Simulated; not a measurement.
## Single-point calculation, with input and output: NbIr

System: NbIr (P4/mmm, 2 atoms in the cell).
Method: DFT PBE, spin-orbit coupling, plane waves, PAW.

The structure derives from an entry of the Crystallography Open Database. It belongs to a series of runs on one base structure; here: spin-orbit coupling: topological invariants.

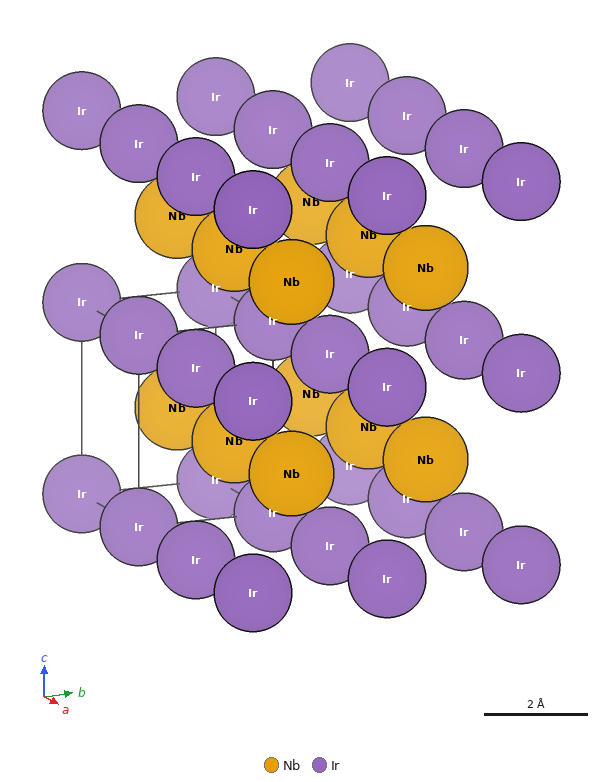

Figure 1. The structure (spheres-only view of the cell of the calculation, repeated 3 × 2 × 2, seen slightly off an axis).

Input file
```yaml
crystal:
  lattice:
    - [2.848000159, 0.0, 0.0]
    - [0.0, 2.848000159, 0.0]
    - [0.0, 0.0, 3.8630002157]
  atoms:
    - { symbol: Nb, position: [0.5, 0.5, 0.5] }
    - { symbol: Ir, position: [0.0, 0.0, 0.0] }
basis:
  ecutwfc: 420
  ecutrho_ratio: 4
kpoints:
  mp_grid: { grid: [6, 6, 6] }
hamiltonian:
  xc: pbe
scf:
  occupations: { method: gaussian, width: 0.05 }
output:
  forces: true
  stress: true
  eigenvalues: true
  populations: true
  topological_invariants: true
magnetization:
  noncollinear: true
  spin_orbit: true
```

Hardware: 4 threads of Intel Xeon @ 2.50GHz (Skylake/Cascade Lake), 189 GiB of memory available, shared host.

Run as:
```bash
dft run input.yaml --threads 4 --pin off --max-ram 9216MiB --backend cpu --events-out ev --progress --plain --runs-dir out
```

The program's output
```
band count auto-derived: 46 (N_el = 30.0; filled up to band 30; 38 without output.topological_invariants, output.pair_interaction, output.eigenstates.de_dk, output.active_space.bands or, under a hybrid functional, output.transmission)
Engine: dft, x86_64-unknown-linux-gnu
Pseudopotentials: kind: paw_fr
Pseudopotential: Nb, paw_fr, valence charge 13, recommended cutoff 420 eV (normal), Nb.paw#standard-fr
Pseudopotential: Ir, paw_fr, valence charge 17, recommended cutoff 420 eV (normal), Ir.paw#standard-fr
Functional definition: PBE
  parameter kappa = 0.804
  parameter beta = 0.06672455060314922
  exchange = pbe_x(kappa = kappa, mu = beta*pi^2/3)
  correlation = pbe_c(beta = beta)
non-collinear run that drives no moment, with spin-orbit: no starting moment large enough to seed its density (crystal.atoms[].spin), no starting occupations that ask for one, no magnetisation constraint and no magnetic field, so the semilocal B_xc is pinned to zero
Crystal: 2 atoms, lattice volume = 31.333 Å³
Basis set: ecut = 420 eV, 625 PW (Γ), exchange–correlation on 40×40×54 points (8 copies of the dense FFT grid, shifted against one another)
Bands: 46, of which v1, the nominal top of the filled ones, is band 30 counted from 1 (29 counted from 0)
Symmetry: 16 space group operations + 16 with time reversal
Magnetic group: BNS 123.340 (UNI 1000), of the structure as read, at distance tolerance 3.2e-5 Å
k-points: 40 of 216
Projection manifold: j_resolved (fully-relativistic pseudo-atomic orbitals)
Non-local potential: Nb, projectors of the file, l = 0: 3, l = 1: 4, l = 2: 4, l = 3: 2
Non-local potential: Ir, projectors of the file, l = 0: 3, l = 1: 4, l = 2: 4, l = 3: 2
PAW form: soft (Blöchl's): semilocal exchange-correlation on the pseudo side does not see the compensation charge
PAW one-centre angular grid: Nb, 590 points (default); XC on 64 Gauss nodes
PAW one-centre angular grid: Ir, 590 points (default); XC on 64 Gauss nodes
Initial density: superposition of atomic densities (chi_scale 0.1, normalization cell, long waves kept (reshape's long-wave potential 0.00 eV rms))
Initial wavefunctions: pseudopotential atomic-orbital guess
Functional: x = pbe(κ = 0.804, μ = 0.2195149727645171), c = pbe(β = 0.06672455060314922)
SCF iter   1: F=—  HF=-16522.078935 eV  |F-HF|=—  |Δ(HF+E_count)|=         —  Δρ=7.99e-2  dr2=2.04e0  dr2_m=0.00e0 (ungated)  ethr=3.10e-3  |M|=0.00e0 ∫|m|=0.00e0 μB  |m|>n=0.0e0 m-floor=0.0e0 τ_xc=0.0e0  β_m=0.30  ⟨swp⟩=5.6  Hψ=3862  notcnv=0  defer=132
preconditioner: auto → none  [metal: Δε(μ)=0.005 eV  Ē_g=10.009 eV  σ=0.050 eV  W_gap=0.05  n_scr=6 (ndim 8)  ℏωp=24.8 eV  f_vac=0.000  D(μ)=2.14/eV (n_scr^D=20)  sad-step TF]
SCF iter   2: F=—  HF=-16521.750688 eV  |F-HF|=—  |Δ(HF+E_count)|=   3.28e-1  Δρ=5.33e-2  dr2=8.12e-1  dr2_m=0.00e0 (ungated)  ethr=3.10e-3  |M|=0.00e0 ∫|m|=0.00e0 μB  |m|>n=0.0e0 m-floor=0.0e0 τ_xc=0.0e0  β_m=0.54  ⟨swp⟩=2.0  Hψ=1206  notcnv=0  defer=348
SCF iter   3: F=—  HF=-16521.741193 eV  |F-HF|=—  |Δ(HF+E_count)|=   9.49e-3  Δρ=5.44e-2  dr2=2.06e0  dr2_m=0.00e0 (ungated)  ethr=2.71e-3  |M|=0.00e0 ∫|m|=0.00e0 μB  |m|>n=0.0e0 m-floor=0.0e0 τ_xc=0.0e0  β_m=0.32  ⟨swp⟩=2.2  Hψ=1286  notcnv=0  defer=362  recentre
SCF iter   4: F=—  HF=-16521.494338 eV  |F-HF|=—  |Δ(HF+E_count)|=   2.47e-1  Δρ=1.29e-2  dr2=4.58e-2  dr2_m=0.00e0 (ungated)  ethr=2.71e-3  |M|=0.00e0 ∫|m|=0.00e0 μB  |m|>n=0.0e0 m-floor=0.0e0 τ_xc=0.0e0  β_m=0.47  ⟨swp⟩=2.0  Hψ=1190  notcnv=0  defer=358
SCF iter   5: F=—  HF=-16521.488976 eV  |F-HF|=—  |Δ(HF+E_count)|=   5.36e-3  Δρ=2.14e-3  dr2=1.66e-3  dr2_m=0.00e0 (ungated)  ethr=1.53e-4  |M|=0.00e0 ∫|m|=0.00e0 μB  |m|>n=0.0e0 m-floor=0.0e0 τ_xc=0.0e0  β_m=0.65  ⟨swp⟩=2.2  Hψ=1284  notcnv=0  defer=358
SCF iter   6: F=—  HF=-16521.488871 eV  |F-HF|=—  |Δ(HF+E_count)|=   1.05e-4  Δρ=4.89e-4  dr2=7.23e-5  dr2_m=0.00e0 (ungated)  ethr=5.52e-6  |M|=0.00e0 ∫|m|=0.00e0 μB  |m|>n=0.0e0 m-floor=0.0e0 τ_xc=0.0e0  β_m=0.61  ⟨swp⟩=2.2  Hψ=1077  notcnv=0  defer=358
SCF iter   7: F=—  HF=-16521.488867 eV  |F-HF|=—  |Δ(HF+E_count)|=   4.64e-6  Δρ=1.24e-4  dr2=2.73e-6  dr2_m=0.00e0 (ungated)  ethr=2.41e-7  |M|=0.00e0 ∫|m|=0.00e0 μB  |m|>n=0.0e0 m-floor=0.0e0 τ_xc=0.0e0  β_m=0.75  ⟨swp⟩=2.4  Hψ=1174  notcnv=0  defer=358
SCF iter   8: F=—  HF=-16521.488867 eV  |F-HF|=—  |Δ(HF+E_count)|=   3.33e-7  Δρ=2.78e-5  dr2=4.42e-7  dr2_m=0.00e0 (ungated)  ethr=9.10e-9  |M|=0.00e0 ∫|m|=0.00e0 μB  |m|>n=0.0e0 m-floor=0.0e0 τ_xc=0.0e0  β_m=0.77  ⟨swp⟩=2.2  Hψ=1066  notcnv=0  defer=358
SCF iter   9: F=-16521.488867 eV  HF=-16521.488867 eV  |F-HF|=5.63e-9  |Δ(HF+E_count)|=   5.60e-8  Δρ=3.76e-6  dr2=6.67e-9  dr2_m=0.00e0 (ungated)  ethr=3.33e-10  |M|=0.00e0 ∫|m|=0.00e0 μB  |m|>n=0.0e0 m-floor=0.0e0 τ_xc=0.0e0  ⟨swp⟩=9.5  Hψ=3892  notcnv=0
Converged-ψ floor refinement (derivative, response, wavefunction or occupation consumer): ⟨swp⟩=5.3  Hψ=6881  notcnv=0
SCF 1 converged in 9 iterations: F = -16521.488867 eV  dr2 = 6.67e-9
  greatest PAW one-centre occupation: 1.000 electrons in one spin orbital (limit 2), on the Ir atom at site 1 (counted from 0), in its partial waves of l = 0
```

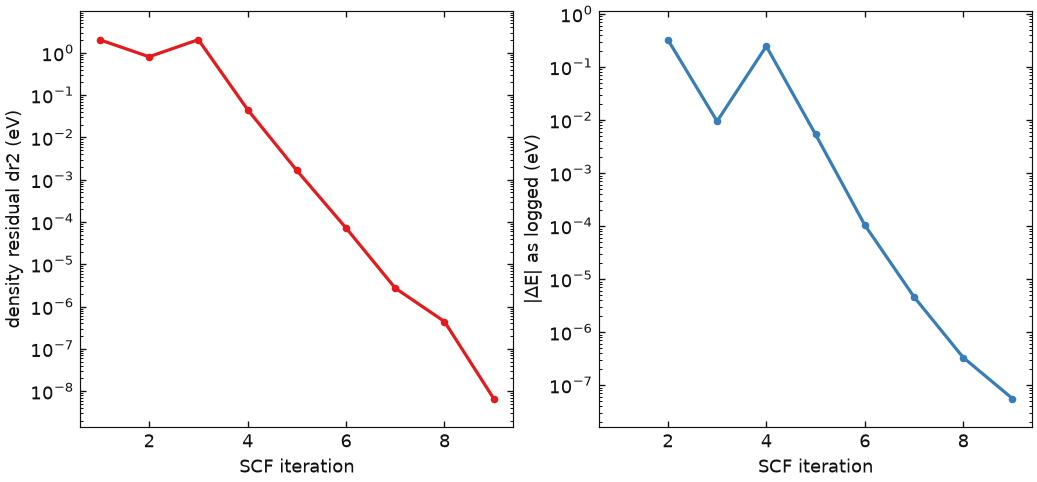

Figure 2. Convergence of the self-consistent field: density residual dr2 and size of the energy change against the SCF iteration. The residual comes down, with one marked jump up, by a factor of about 2.5, at step 3.

```
NSCF: frozen V_eff on 18 k-points
SCF converged after 9 iterations
Magnetization: |M| = 0.0000 μB,  M = (+0.0000, +0.0000, +0.0000) μB
Absolute magnetization: 0.0000 μB (∫|m|)
  site 0: m = (+0.0000, +0.0000, +0.0000) μB, |m| = 0.0000 μB  (R = 1.15 Å)
  site 1: m = (+0.0000, +0.0000, +0.0000) μB, |m| = 0.0000 μB  (R = 1.15 Å)
Free energy (F): -16521.488867 eV
Harris-Foulkes:  -16521.488867 eV  (|F-HF|=5.63e-9)
Internal energy: -16521.486999 eV  (E = F + TS)
E sigma→0 (E₀):  -16521.487933 eV
Entropy (-TS):   -0.001867 eV (-0.934 meV/atom)
Fermi energy:    22.030010 eV
--- Per-component energies (eV) ---
  E_band       = -163.900389
  E_kinetic    = 1018.717200
  E_local      = -1850.314904  (includes V_loc(G=0)·N_el)
  E_nonlocal   = 183.379391
  E_hartree    = 667.780546
  E_xc         = -444.637486
  E_vxc        = -514.668215  (∫ρ·V_xc dr)
  E_paw        = -12322.926190  (= ΣΔE_a)
  E_vpaw       = -336.573861  (= ΣTr[D̂ρ^β])
  E_aug_tail   = 0.000076  (compensation charges beyond the density's cutoff)
  E_ewald      = -3773.485632
  E_smearing   = -0.001867  (= −TS)
  E_closure    = 0.000000  (closes the sum)
  Σ components = -16521.488867   (vs F -16521.488867, Δ=0.00e0)
--- Forces (eV/Å), atoms counted from 1 ---
  atom   1  Nb     0.00000000    -0.00000000     0.00000000
  atom   2  Ir    -0.00000000     0.00000000     0.00000000
  max |Σ_I F_I| component: 1.10e-29 eV/Å
--- Stress (GPa, compression-positive) ---
        5.819215       0.000000       0.000000
        0.000000       5.819215       0.000000
        0.000000       0.000000       9.029744
  P = ⅓ Tr σ = 6.8894 GPa (68.894 kbar)
--- Band table (eV; the first three rows and the last of 40) ---
  k-point 0: bands = ["-69.9173", "-69.9173", "-36.7878", "-36.7878", "-32.9330", "-32.9330", "-23.2864", "-23.2864", "-23.1775", "-23.1775", "-10.1938", "-10.1938", "-8.1774", "-8.1774", "-7.7940", "-7.7940", "13.3660", "13.3660", "15.9510", "15.9510", "16.3187", "16.3187", "19.4103", "19.4103", "19.7407", "19.7407", "20.9018", "20.9018", "21.7379", "21.7379", "23.4311", "23.4311", "25.5406", "25.5406", "26.2601", "26.2601", "26.3000", "26.3000", "26.6120", "26.6120", "32.8548", "32.8548", "33.8488", "33.8488", "34.8916", "34.8916"]
  k-point 1: bands = ["-69.9172", "-69.9172", "-36.7887", "-36.7887", "-32.9325", "-32.9325", "-23.2836", "-23.2836", "-23.1770", "-23.1770", "-10.2045", "-10.2045", "-8.1960", "-8.1960", "-7.7968", "-7.7968", "13.7596", "13.7596", "16.1999", "16.1999", "16.4693", "16.4693", "19.5690", "19.5690", "19.8981", "19.8981", "20.6177", "20.6177", "21.7609", "21.7609", "22.8484", "22.8484", "24.5720", "24.5720", "25.5443", "25.5443", "25.7519", "25.7519", "26.2929", "26.2929", "33.9832", "33.9832", "35.0359", "35.0359", "35.6505", "35.6505"]
  k-point 2: bands = ["-69.9172", "-69.9172", "-36.7904", "-36.7904", "-32.9313", "-32.9313", "-23.2779", "-23.2779", "-23.1761", "-23.1761", "-10.2261", "-10.2261", "-8.2325", "-8.2325", "-7.8022", "-7.8022", "14.7438", "14.7438", "16.8286", "16.8286", "16.8465", "16.8465", "19.7991", "19.7991", "19.8832", "19.8832", "20.4688", "20.4688", "21.2658", "21.2658", "21.8717", "21.8717", "23.2846", "23.2846", "24.2320", "24.2320", "24.4511", "24.4511", "26.0336", "26.0336", "36.5323", "36.5323", "37.5648", "37.5648", "37.6670", "37.6670"]
  k-point 39: bands = ["-69.8944", "-69.8944", "-36.8596", "-36.8596", "-32.7091", "-32.7091", "-23.4733", "-23.4733", "-23.3393", "-23.3393", "-10.6265", "-10.6265", "-8.6962", "-8.6962", "-8.4103", "-8.4103", "17.1101", "17.1101", "18.1775", "18.1775", "18.2209", "18.2209", "18.5769", "18.5769", "19.4923", "19.4923", "19.9284", "19.9284", "20.7118", "20.7118", "23.3447", "23.3447", "24.3495", "24.3495", "27.8957", "27.8957", "28.6093", "28.6093", "31.4567", "31.4567", "32.6311", "32.6311", "32.7122", "32.7122", "32.9276", "32.9276"]
--- Löwdin populations: 2 sites ---
  site symbol       q [e]
     0     Nb     13.0721
     1     Ir     16.6903
  spilling = 0.007920 (of n_electrons = 30.000000)
--- Topological invariants of the lowest 30 bands, as many as the electrons (of this functional, at the state reached) ---
  no Z2 indices: the filled and the empty bands are not found separated everywhere
  by the parities at the time-reversal-invariant momenta: Z2 = 0;(001), if the filled and the empty bands are apart between them
  bands 30 and 31 are not found separated in these cells of the mesh, within one of each symmetry-equivalent set of those that the search began with, neighbours on one line: 3
    smallest gap kept 1.99e-4 eV, known to 4.8e-4 eV, at k = (0.5000, 0.4987, 0.1292) in reciprocal vectors, cells: 2
    smallest gap kept 3.42e-4 eV, known to 4.3e-4 eV, at k = (0.0000, 0.0001, 0.2776) in reciprocal vectors, cells: 1
  unless the bands touch there, this mesh does not resolve the cell: use a denser kpoints.mp_grid, a higher basis.ecutwfc or a larger scf.n_extra_bands
  where that gap is no wider than the gaps at the run's k-points are known to, converge the SCF further (scf.convergence.dr2_threshold)
  smallest direct gap kept (no minimum is searched for): 1.99e-4 eV, known to 4.8e-4 eV, at k = (0.5000, 0.4987, 0.1292) in reciprocal vectors
  plane       ν
  k1 = 0      –   in a cell that reaches it, or an image of one, bands 30 and 31 are not found separated: smallest gap kept 3.42e-4 eV, known to 4.3e-4 eV, at k = (0.0000, 0.0001, 0.2776) in reciprocal vectors
  k1 = 1/2    –   in a cell that reaches it, or an image of one, bands 30 and 31 are not found separated: smallest gap kept 1.99e-4 eV, known to 4.8e-4 eV, at k = (0.5000, 0.4987, 0.1292) in reciprocal vectors
  k2 = 0      –   in a cell that reaches it, or an image of one, bands 30 and 31 are not found separated: smallest gap kept 3.42e-4 eV, known to 4.3e-4 eV, at k = (0.0000, 0.0001, 0.2776) in reciprocal vectors
  k2 = 1/2    –   in a cell that reaches it, or an image of one, bands 30 and 31 are not found separated: smallest gap kept 1.99e-4 eV, known to 4.8e-4 eV, at k = (0.5000, 0.4987, 0.1292) in reciprocal vectors
  k3 = 0      1
  k3 = 1/2    1
```

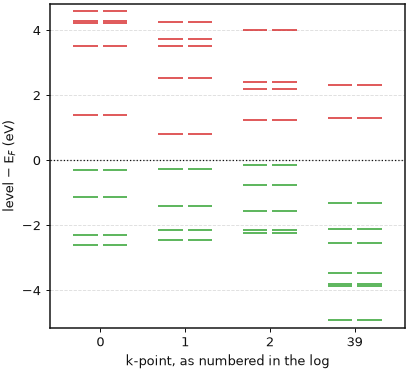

Figure 3. Kohn–Sham levels near the Fermi level (dotted) at the few k-points that the log prints; levels within 0.02 eV of each other stand side by side. The system is metallic on the full mesh.

Results in brief

- outcome: converged
- space group (tolerance 0.01 Å): P4/mmm (123)
- electrons treated: 30
- free energy: −16521.4889 eV
- Fermi energy: 22.030 eV
- gap on the k-point mesh: none (metallic)
- net moment of the cell: 0.00 μB
- integrated absolute moment: 0.00 μB
- pressure: 6.89 GPa
- largest force (length of the vector): under 0.001 eV/Å
- wall time: 93 s (CPU time 3.9 min)
- peak memory: 1.1 GiB

Notes

The cell is under a pressure of 6.9 GPa at this level, so it is not at its equilibrium volume.
